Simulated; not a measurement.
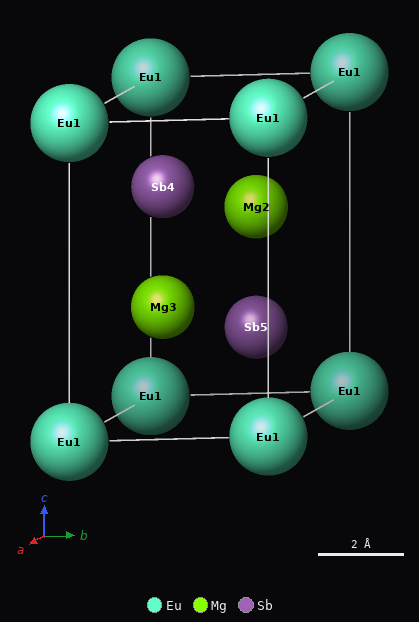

**Figure 1.** The structure as given in the input (spheres-only view of the cell of the calculation, seen slightly off an axis; atoms are numbered from 1 in the order of the input). An atom can appear more than once, as a periodic image.

## Geometry relaxation, with input and output: EuMg2Sb2 (part 1 of 2)

System: EuMg2Sb2 (5 atoms in the cell).
Method: DFT, PBEsol, plane waves, PAW, Ueff = 4 eV on Eu f, spin-polarised.

The structure derives from an entry of the Crystallography Open Database. Figures and captions count atoms from 1; the log counts them from 0 in places.

**Input**
```yaml
crystal:
  lattice:
    - [4.71059858, 0.0, 0.0]
    - [-2.35529929, 4.07949804, 0.0]
    - [0.0, 0.0, 7.74966155]
  atoms:
    - { symbol: Eu, position: [0.0, 0.0, 0.0], spin: 7.55 }
    - { symbol: Mg, position: [0.3333333333, 0.6666666667, 0.6308] }
    - { symbol: Mg, position: [0.6666666667, 0.3333333333, 0.3692] }
    - { symbol: Sb, position: [0.6666666667, 0.3333333333, 0.7471] }
    - { symbol: Sb, position: [0.3333333333, 0.6666666667, 0.2529] }
basis:
  ecutwfc: 420
kpoints:
  mp_grid: { grid: [9, 9, 4] }
hamiltonian:
  xc: pbesol
  hubbard: { sites: [{ species: Eu, l: f, u_eff: 4.0 }], double_counting: fll }
scf:
  occupations: { method: gaussian, width: 0.05 }
  lower_state_search: "off"
  mixing: { algorithm: msr1, beta: 0.05 }
output:
  forces: true
  eigenvalues: true
  stress: true
magnetization:
  spin_polarized: true
relax:
  adjacent_minimum: "off"
  f_tol: 0.005
  max_steps: 80
  cell: { stress_tol: 0.05 }
```

Hardware: 8 threads of Arm Neoverse V1, 24 GiB of memory available, shared host.

Command:
```bash
dft run input.yaml --threads 8 --pin off --max-ram 14336MiB --backend cpu --events-out ev --progress --plain --runs-dir out
```

**The program's output**
```
Eu: projections on atomic orbitals take those of the free atom [Kr 4d10] 4f7 5s2 5p6 5d0 6s2, of charge +0.00 (hamiltonian.pseudopotentials.projection_atoms); the dataset's partial waves leave at most 1.0e-3 of an orbital's norm unspanned inside its sphere
Mg: projections on atomic orbitals take those of the free atom [He] 2s2 2p6 3s2, of charge +0.00 (hamiltonian.pseudopotentials.projection_atoms); the dataset's partial waves leave at most 2.0e-8 of an orbital's norm unspanned inside its sphere
Sb: projections on atomic orbitals take those of the free atom [Kr] 4d10 5s2 5p3, of charge +0.00 (hamiltonian.pseudopotentials.projection_atoms); the dataset's partial waves leave at most 3.6e-6 of an orbital's norm unspanned inside its sphere
Engine: dft, aarch64-unknown-linux-gnu
Pseudopotentials: kind: paw
Pseudopotential: Eu, paw, valence charge 17, recommended cutoff 420 eV (normal), Eu.paw
Pseudopotential: Mg, paw, valence charge 10, recommended cutoff 420 eV (normal), Mg.paw
Pseudopotential: Sb, paw, valence charge 15, recommended cutoff 420 eV (normal), Sb.paw
Functional definition: PBEsol
  exchange = pbesol_x
  correlation = pbesol_c
Crystal: 5 atoms, lattice volume = 148.924 Å³
Basis set: ecut = 420 eV, 2875 PW (Γ), exchange–correlation on 64×64×108 points (8 copies of the dense FFT grid, shifted against one another)
Bands: 45, of which v1, the nominal top of the filled ones, is band 34 counted from 1 (33 counted from 0)
Symmetry: 12 space group operations
Space group: P-3m1 (ITA 164), of the structure as read, at distance tolerance 5.3e-5 Å
Magnetic group: BNS 164.85 (UNI 1315), of the structure as read, at distance tolerance 5.3e-5 Å
k-points: 43 of 324
Non-local potential: Eu, projectors of the file, l = 0: 3, l = 1: 2, l = 2: 2, l = 3: 3
Non-local potential: Mg, projectors of the file, l = 0: 3, l = 1: 2, l = 2: 1
Non-local potential: Sb, projectors of the file, l = 0: 2, l = 1: 2, l = 2: 2, l = 3: 2
PAW form: soft (Blöchl's): semilocal exchange-correlation on the pseudo side does not see the compensation charge
PAW frozen core: Eu, regenerated for the run's functional, and the local potential with it (the file was generated under x = pbe(κ = 0.804, μ = 0.2195149727645171), c = pbe(β = 0.06672455060314922))
PAW frozen core: Mg, regenerated for the run's functional, and the local potential with it (the file was generated under x = pbe(κ = 0.804, μ = 0.2195149727645171), c = pbe(β = 0.06672455060314922))
PAW frozen core: Sb, regenerated for the run's functional, and the local potential with it (the file was generated under x = pbe(κ = 0.804, μ = 0.2195149727645171), c = pbe(β = 0.06672455060314922))
PAW one-centre angular grid: Eu, 590 points (default); XC on 64 Gauss nodes
PAW one-centre angular grid: Mg, 110 points (default); XC on 64 Gauss nodes
PAW one-centre angular grid: Sb, 590 points (default); XC on 64 Gauss nodes
Initial density: superposition of atomic densities (chi_scale 0.1, normalization cell)
Starting moments: Σ|m| = 7.55 μB on 1 of 5 sites
Initial wavefunctions: pseudopotential atomic-orbital guess
Functional: x = pbesol(κ = 0.804, μ = 0.12345679012345678), c = pbesol(β = 0.046)
SCF iter   1: F=—  HF=-25307.129899 eV  |F-HF|=—  |Δ(HF+E_count)|=         —  Δρ=1.62e-1 (↑1.62e-1 ↓1.20e-1)  dr2=5.22e0  dr2_m=2.67e1  M=7.000 μB ∫|m|=7.638 μB  β_m=1.00  ethr=3.10e-3  ⟨swp⟩=7.3  Hψ=16015  notcnv=0
preconditioner: auto → Resta (q_TF=auto, 2.388 Å⁻¹)  ε∞=5.2  [insulator: Δε(μ)=0.437 eV  Ē_g=7.097 eV  σ=0.050 eV  W_gap=1.00  n_scr=34 (ndim 8)  ℏωp=14.6 eV  f_vac=0.008  D(μ)=0.00/eV (n_scr^D=0)  ε∞_Penn≈5.2]
spin=Collinear: Resta preconditioning applied to the charge; magnetization (m = ρ↑ − ρ↓) channel mixes plain (no charge-response kernel on spin).
SCF iter   2: F=—  HF=-25296.449000 eV  |F-HF|=—  |Δ(HF+E_count)|=    1.07e1  Δρ=4.74e-2 (↑4.74e-2 ↓1.66e-2)  dr2=3.79e0  dr2_m=1.14e0  M=7.000 μB ∫|m|=7.409 μB  β_m=1.00  ethr=3.10e-3  ⟨swp⟩=3.0  Hψ=9396  notcnv=0  defer=211
SCF iter   3: F=—  HF=-25293.672092 eV  |F-HF|=—  |Δ(HF+E_count)|=    2.78e0  Δρ=2.18e-2 (↑2.18e-2 ↓8.92e-3)  dr2=1.55e0  dr2_m=1.58e-1  M=7.000 μB ∫|m|=7.320 μB  β_m=1.00  ethr=3.10e-3  ⟨swp⟩=3.8  Hψ=8817  notcnv=0  defer=274
SCF iter   4: F=—  HF=-25293.786398 eV  |F-HF|=—  |Δ(HF+E_count)|=   1.14e-1  Δρ=7.01e-2 (↑7.01e-2 ↓7.09e-3)  dr2=8.65e0  dr2_m=1.48e0  M=6.802 μB ∫|m|=6.912 μB  β_m=0.05  ethr=2.31e-3  ⟨swp⟩=4.9  Hψ=10918  notcnv=0  defer=292
SCF iter   5: F=—  HF=-25294.373455 eV  |F-HF|=—  |Δ(HF+E_count)|=   5.87e-1  Δρ=8.52e-3 (↑8.52e-3 ↓6.30e-3)  dr2=4.54e-1  dr2_m=9.58e-3  M=7.000 μB ∫|m|=7.277 μB  β_m=1.00  ethr=2.31e-3  ⟨swp⟩=4.0  Hψ=8299  notcnv=0  defer=333
SCF iter   6: F=—  HF=-25295.078910 eV  |F-HF|=—  |Δ(HF+E_count)|=   7.05e-1  Δρ=1.95e-2 (↑1.95e-2 ↓6.13e-3)  dr2=9.77e-1  dr2_m=6.82e-2  M=7.000 μB ∫|m|=7.211 μB  β_m=0.05  ethr=6.77e-4  ⟨swp⟩=4.0  Hψ=8091  notcnv=0  defer=340
SCF iter   7: F=—  HF=-25296.409229 eV  |F-HF|=—  |Δ(HF+E_count)|=    1.33e0  Δρ=5.14e-3 (↑5.14e-3 ↓2.99e-3)  dr2=6.05e-2  dr2_m=1.67e-2  M=7.000 μB ∫|m|=7.277 μB  β_m=1.00  ethr=6.77e-4  ⟨swp⟩=3.8  Hψ=8154  notcnv=0  defer=338
SCF iter   8: F=—  HF=-25296.991129 eV  |F-HF|=—  |Δ(HF+E_count)|=   5.82e-1  Δρ=9.89e-3 (↑9.89e-3 ↓2.27e-3)  dr2=1.89e-1  dr2_m=2.58e-2  M=7.000 μB ∫|m|=7.286 μB  β_m=1.00  ethr=9.02e-5  ⟨swp⟩=4.2  Hψ=8295  notcnv=0  defer=331
SCF iter   9: F=—  HF=-25298.141097 eV  |F-HF|=—  |Δ(HF+E_count)|=    1.15e0  Δρ=1.42e-2 (↑1.42e-2 ↓3.04e-3)  dr2=3.82e-1  dr2_m=5.23e-2  M=7.000 μB ∫|m|=7.283 μB  β_m=1.00  ethr=9.02e-5  ⟨swp⟩=4.2  Hψ=6853  notcnv=0  defer=324
SCF iter  10: F=—  HF=-25298.661087 eV  |F-HF|=—  |Δ(HF+E_count)|=   5.20e-1  Δρ=6.16e-3 (↑6.16e-3 ↓1.54e-3)  dr2=8.68e-2  dr2_m=1.07e-2  M=7.000 μB ∫|m|=7.260 μB  β_m=1.00  ethr=9.02e-5  ⟨swp⟩=4.1  Hψ=8717  notcnv=0  defer=348
SCF iter  11: F=—  HF=-25299.611106 eV  |F-HF|=—  |Δ(HF+E_count)|=   9.50e-1  Δρ=5.47e-3 (↑5.47e-3 ↓1.75e-3)  dr2=8.41e-2  dr2_m=6.45e-3  M=7.000 μB ∫|m|=7.262 μB  β_m=1.00  ethr=9.02e-5  ⟨swp⟩=2.4  Hψ=5197  notcnv=0  defer=347
SCF iter  12: F=—  HF=-25300.394016 eV  |F-HF|=—  |Δ(HF+E_count)|=   7.83e-1  Δρ=8.69e-4 (↑8.69e-4 ↓8.12e-4)  dr2=6.37e-3  dr2_m=5.03e-4  M=7.000 μB ∫|m|=7.248 μB  β_m=0.05  ethr=9.02e-5  ⟨swp⟩=3.5  Hψ=6964  notcnv=0  defer=354
Mixer restart at iter 12: flushing history
spin-set hold released at iteration 12 (site moments contracting): the magnetisation degrees of freedom join the quasi-Newton model from the next iteration; the mixer history was flushed
SCF iter  13: F=—  HF=-25301.012893 eV  |F-HF|=—  |Δ(HF+E_count)|=   6.19e-1  Δρ=1.31e-3 (↑8.29e-4 ↓1.31e-3)  dr2=8.64e-3  dr2_m=8.43e-4  M=7.000 μB ∫|m|=7.246 μB  β_m=0.53  ethr=9.51e-6  ⟨swp⟩=2.2  Hψ=6026  notcnv=0  defer=348
SCF iter  14: F=—  HF=-25308.306503 eV  |F-HF|=—  |Δ(HF+E_count)|=    7.29e0  Δρ=9.46e-3 (↑9.46e-3 ↓4.08e-3)  dr2=4.81e-2  dr2_m=6.12e-2  M=7.000 μB ∫|m|=7.176 μB  β_m=0.46  ethr=9.51e-6  ⟨swp⟩=4.9  Hψ=11698  notcnv=0  defer=348
SCF iter  15: F=—  HF=-25308.270908 eV  |F-HF|=—  |Δ(HF+E_count)|=   3.56e-2  Δρ=2.94e-3 (↑7.42e-4 ↓2.94e-3)  dr2=7.62e-3  dr2_m=3.99e-3  M=7.000 μB ∫|m|=7.202 μB  β_m=0.44  ethr=9.51e-6  ⟨swp⟩=3.4  Hψ=7942  notcnv=0  defer=334
SCF iter  16: F=—  HF=-25308.284568 eV  |F-HF|=—  |Δ(HF+E_count)|=   1.37e-2  Δρ=1.71e-3 (↑1.33e-3 ↓1.71e-3)  dr2=2.83e-4  dr2_m=3.11e-3  M=7.000 μB ∫|m|=7.198 μB  β_m=0.72  ethr=9.51e-6  ⟨swp⟩=2.4  Hψ=5750  notcnv=0  defer=321
SCF iter  17: F=—  HF=-25308.288656 eV  |F-HF|=—  |Δ(HF+E_count)|=   4.09e-3  Δρ=4.21e-4 (↑4.16e-4 ↓4.21e-4)  dr2=2.23e-5  dr2_m=2.36e-4  M=7.000 μB ∫|m|=7.199 μB  β_m=0.86  ethr=4.23e-7  ⟨swp⟩=2.0  Hψ=5836  notcnv=0  defer=321
SCF iter  18: F=—  HF=-25308.288923 eV  |F-HF|=—  |Δ(HF+E_count)|=   2.67e-4  Δρ=4.43e-5 (↑3.00e-5 ↓4.43e-5)  dr2=2.69e-6  dr2_m=1.67e-6  M=7.000 μB ∫|m|=7.201 μB  β_m=0.84  ethr=3.34e-8  ⟨swp⟩=2.0  Hψ=5961  notcnv=0  defer=321
SCF iter  19: F=—  HF=-25308.288927 eV  |F-HF|=—  |Δ(HF+E_count)|=   3.54e-6  Δρ=7.62e-6 (↑6.61e-6 ↓7.62e-6)  dr2=6.22e-7  dr2_m=5.38e-9  M=7.000 μB ∫|m|=7.201 μB  β_m=0.92  ethr=4.01e-9  ⟨swp⟩=2.0  Hψ=5677  notcnv=0  defer=321
SCF iter  20: F=—  HF=-25308.288927 eV  |F-HF|=—  |Δ(HF+E_count)|=   4.08e-7  Δρ=4.22e-6 (↑4.22e-6 ↓2.92e-6)  dr2=1.04e-7  dr2_m=6.42e-9  M=7.000 μB ∫|m|=7.201 μB  β_m=0.94  ethr=9.28e-10  ⟨swp⟩=2.2  Hψ=4875  notcnv=0  defer=321
SCF iter  21: F=-25308.288927 eV  HF=-25308.288927 eV  |F-HF|=1.82e-11  |Δ(HF+E_count)|=   5.32e-8  Δρ=6.82e-7 (↑6.67e-7 ↓6.82e-7)  dr2=2.42e-9  dr2_m=2.87e-10  M=7.000 μB ∫|m|=7.201 μB  ethr=1.49e-10  ⟨swp⟩=15.8  Hψ=19882  notcnv=0
SCF 1 converged in 21 iterations: F = -25308.288927 eV  dr2 = 2.42e-9
  greatest PAW one-centre occupation: 1.000 electrons in one spin orbital (limit 2), on the Eu atom at site 0 (counted from 0), in its partial waves of l = 0
relax step   1: F+E_penalty+E_count = -25308.28892710 eV  Δ(F+E_penalty+E_count) = +0.000e0 eV  max|allowed force component| = 1.006e-1 eV/Å  Δτ_max = 0.0000 Å  P = -1.214 GPa  Ω = 148.924 Å³  (21 SCF iters, dr2 threshold 1.00e-7 eV, accepted)
Crystal: 5 atoms, lattice volume = 143.383 Å³
Basis set: ecut = 420 eV, 2779 PW (Γ), exchange–correlation on 64×64×108 points (8 copies of the dense FFT grid, shifted against one another)
Initial density: handed on by an earlier stage of this run
Starting moments: Σ|m| = 7.55 μB on 1 of 5 sites; this step starts from the density that it was given
Initial wavefunctions: those handed on with the density
iter 1 solved again at ethr=8.09e-5 eV; its pass at ethr=3.10e-3 eV (dr2=5.42e-2 eV) is discarded
SCF iter   1: F=—  HF=-25308.314789 eV  |F-HF|=—  |Δ(HF+E_count)|=         —  Δρ=3.87e-3 (↑3.87e-3 ↓3.21e-3)  dr2=5.34e-2  dr2_m=1.49e-2  M=7.000 μB ∫|m|=7.216 μB  β_m=0.05  ethr=8.09e-5  ⟨swp⟩=2.0  Hψ=21619  notcnv=0
preconditioner: auto → Resta (q_TF=auto, 2.403 Å⁻¹)  ε∞=5.1  [insulator: Δε(μ)=0.302 eV  Ē_g=7.373 eV  σ=0.050 eV  W_gap=1.00  n_scr=34 (ndim 8)  ℏωp=14.9 eV  f_vac=0.023  D(μ)=0.00/eV (n_scr^D=0)  ε∞_Penn≈5.1]
spin=Collinear: Resta preconditioning applied to the charge; magnetization (m = ρ↑ − ρ↓) channel mixes plain (no charge-response kernel on spin).
SCF iter   2: F=—  HF=-25308.314099 eV  |F-HF|=—  |Δ(HF+E_count)|=   6.91e-4  Δρ=3.63e-3 (↑3.63e-3 ↓3.07e-3)  dr2=4.64e-2  dr2_m=1.34e-2  M=7.000 μB ∫|m|=7.215 μB  β_m=0.44  ethr=7.97e-5  ⟨swp⟩=1.1  Hψ=3880  notcnv=0
SCF iter   3: F=—  HF=-25308.312613 eV  |F-HF|=—  |Δ(HF+E_count)|=   1.49e-3  Δρ=7.13e-4 (↑7.13e-4 ↓6.33e-4)  dr2=3.60e-4  dr2_m=5.47e-4  M=7.000 μB ∫|m|=7.200 μB  β_m=0.47  ethr=6.92e-5  ⟨swp⟩=3.8  Hψ=6894  notcnv=0  defer=3
SCF iter   4: F=—  HF=-25308.312822 eV  |F-HF|=—  |Δ(HF+E_count)|=   2.09e-4  Δρ=2.92e-4 (↑2.03e-4 ↓2.92e-4)  dr2=1.73e-4  dr2_m=6.12e-5  M=7.000 μB ∫|m|=7.198 μB  β_m=0.63  ethr=5.38e-7  ⟨swp⟩=2.2  Hψ=6754  notcnv=0  defer=6
SCF iter   5: F=—  HF=-25308.312874 eV  |F-HF|=—  |Δ(HF+E_count)|=   5.19e-5  Δρ=1.76e-4 (↑1.76e-4 ↓7.26e-5)  dr2=3.94e-5  dr2_m=1.70e-5  M=7.000 μB ∫|m|=7.197 μB  β_m=0.55  ethr=2.58e-7  ⟨swp⟩=2.3  Hψ=6296  notcnv=0  defer=6
SCF iter   6: F=—  HF=-25308.312864 eV  |F-HF|=—  |Δ(HF+E_count)|=   9.87e-6  Δρ=2.91e-5 (↑2.91e-5 ↓2.54e-5)  dr2=5.47e-6  dr2_m=3.23e-7  M=7.000 μB ∫|m|=7.196 μB  β_m=0.77  ethr=5.87e-8  ⟨swp⟩=2.0  Hψ=6141  notcnv=0  defer=7
SCF iter   7: F=—  HF=-25308.312866 eV  |F-HF|=—  |Δ(HF+E_count)|=   1.93e-6  Δρ=7.89e-6 (↑7.51e-6 ↓7.89e-6)  dr2=7.85e-7  dr2_m=3.50e-9  M=7.000 μB ∫|m|=7.196 μB  β_m=0.89  ethr=8.16e-9  ⟨swp⟩=2.0  Hψ=5388  notcnv=0  defer=7
SCF iter   8: F=-25308.312866 eV  HF=-25308.312866 eV  |F-HF|=6.55e-10  |Δ(HF+E_count)|=   3.73e-7  Δρ=3.24e-6 (↑3.24e-6 ↓2.96e-6)  dr2=6.64e-8  dr2_m=5.90e-9  M=7.000 μB ∫|m|=7.195 μB  ethr=7.46e-10  ⟨swp⟩=8.2  Hψ=16657  notcnv=0
SCF 2 converged in 8 iterations: F = -25308.312866 eV  dr2 = 6.64e-8
relax step   2: F+E_penalty+E_count = -25308.31286623 eV  Δ(F+E_penalty+E_count) = -2.394e-2 eV  max|allowed force component| = 6.890e-2 eV/Å  Δτ_max = 0.0451 Å  P = +0.138 GPa  Ω = 143.383 Å³  energy of the carried Pulay correction = +1.361e-3 eV  (8 SCF iters, dr2 threshold 5.00e-7 eV, accepted)
Crystal: 5 atoms, lattice volume = 143.819 Å³
Basis set: ecut = 420 eV, 2803 PW (Γ), exchange–correlation on 64×64×108 points (8 copies of the dense FFT grid, shifted against one another)
iter 1 solved again at ethr=2.57e-6 eV; its pass at ethr=3.10e-3 eV (dr2=1.72e-3 eV) is discarded
SCF iter   1: F=—  HF=-25308.314587 eV  |F-HF|=—  |Δ(HF+E_count)|=         —  Δρ=6.69e-4 (↑6.69e-4 ↓5.97e-4)  dr2=1.81e-3  dr2_m=4.31e-4  M=7.000 μB ∫|m|=7.193 μB  β_m=0.05  ethr=2.57e-6  ⟨swp⟩=3.0  Hψ=21003  notcnv=0
preconditioner: auto → Resta (q_TF=auto, 2.402 Å⁻¹)  ε∞=5.1  [insulator: Δε(μ)=0.285 eV  Ē_g=7.354 eV  σ=0.050 eV  W_gap=1.00  n_scr=34 (ndim 8)  ℏωp=14.8 eV  f_vac=0.024  D(μ)=0.00/eV (n_scr^D=0)  ε∞_Penn≈5.1]
spin=Collinear: Resta preconditioning applied to the charge; magnetization (m = ρ↑ − ρ↓) channel mixes plain (no charge-response kernel on spin).
SCF iter   2: F=—  HF=-25308.314564 eV  |F-HF|=—  |Δ(HF+E_count)|=   2.35e-5  Δρ=6.35e-4 (↑6.35e-4 ↓5.70e-4)  dr2=1.59e-3  dr2_m=3.92e-4  M=7.000 μB ∫|m|=7.193 μB  β_m=0.48  ethr=2.57e-6  ⟨swp⟩=1.0  Hψ=3870  notcnv=0
SCF iter   3: F=—  HF=-25308.314502 eV  |F-HF|=—  |Δ(HF+E_count)|=   6.23e-5  Δρ=1.00e-4 (↑1.00e-4 ↓7.96e-5)  dr2=3.02e-5  dr2_m=7.10e-6  M=7.000 μB ∫|m|=7.196 μB  β_m=0.59  ethr=2.37e-6  ⟨swp⟩=2.0  Hψ=5016  notcnv=0
SCF iter   4: F=—  HF=-25308.314497 eV  |F-HF|=—  |Δ(HF+E_count)|=   5.20e-6  Δρ=3.84e-5 (↑3.81e-5 ↓3.84e-5)  dr2=8.77e-6  dr2_m=7.96e-7  M=7.000 μB ∫|m|=7.196 μB  β_m=0.71  ethr=4.51e-8  ⟨swp⟩=2.0  Hψ=6264  notcnv=0
SCF iter   5: F=—  HF=-25308.314496 eV  |F-HF|=—  |Δ(HF+E_count)|=   3.26e-7  Δρ=3.60e-5 (↑3.60e-5 ↓9.33e-6)  dr2=2.48e-6  dr2_m=4.01e-7  M=7.000 μB ∫|m|=7.196 μB  β_m=0.59  ethr=1.31e-8  ⟨swp⟩=2.0  Hψ=5621  notcnv=0
SCF iter   6: F=-25308.314495 eV  HF=-25308.314495 eV  |F-HF|=2.99e-8  |Δ(HF+E_count)|=   9.31e-7  Δρ=8.58e-6 (↑8.58e-6 ↓6.65e-6)  dr2=2.45e-7  dr2_m=4.75e-8  M=7.000 μB ∫|m|=7.196 μB  ethr=4.43e-10  ⟨swp⟩=6.8  Hψ=20124  notcnv=0
SCF 3 converged in 6 iterations: F = -25308.314495 eV  dr2 = 2.45e-7
relax step   3: F+E_penalty+E_count = -25308.31449526 eV  Δ(F+E_penalty+E_count) = -1.629e-3 eV  max|allowed force component| = 2.831e-2 eV/Å  Δτ_max = 0.0141 Å  P = +0.051 GPa  Ω = 143.819 Å³  energy of the carried Pulay correction = +1.252e-3 eV  (6 SCF iters, dr2 threshold 2.97e-7 eV, accepted)
Crystal: 5 atoms, lattice volume = 143.953 Å³
iter 1 solved again at ethr=2.81e-7 eV; its pass at ethr=3.10e-3 eV (dr2=1.88e-4 eV) is discarded
```

The run behind this (5 atoms in its input) took 33 s on 8 threads of Arm Neoverse V1. The machine was shared, and the program was a development build.
